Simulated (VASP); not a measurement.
# Bands of TlBiS₂ along high-symmetry lines, by element

TlBiS₂ in the trigonal space group R3̄m, with a = 4.104 Å and c = 21.872 Å. Computed with PBE in VASP (a plane-wave cutoff of 350 eV and 6 × 6 × 6 k-points). The size of the dots shows how much of each state lies on each element, as shares of the weight projected on atoms.

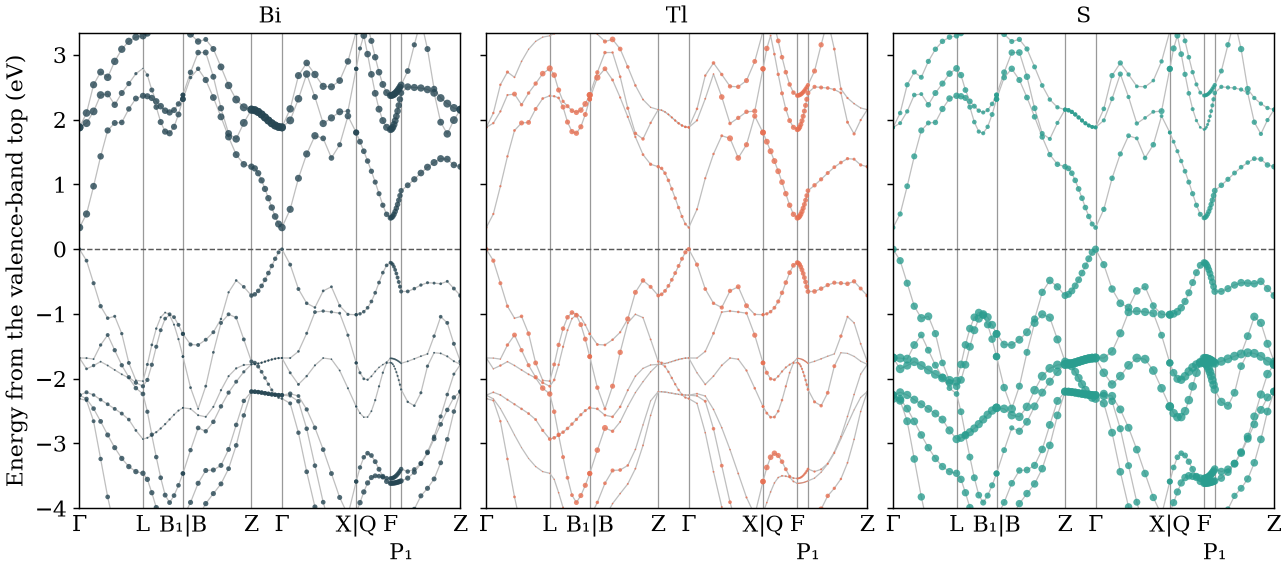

At the valence-band top, at Γ, 63 % of the weight lies on S, 22 % on Tl and 15 % on Bi. At the conduction-band bottom, at Γ, 67 % of the weight lies on Bi, 26 % on S and 7 % on Tl. Both band edges lie at Γ on this path. The smallest gap on the path, 0.33 eV, is a vertical one to within 0.01 eV. No spin–orbit coupling is included, which for Bi and Tl changes the bands noticeably.

The run (VASP, SCF and bands, PBE, TlBiS2, 4 atoms, k-mesh 6×6×6, cutoff 350 eV) took 25 s on 8 MPI ranks of Intel Xeon 6975P-C (Granite Rapids), shared host.
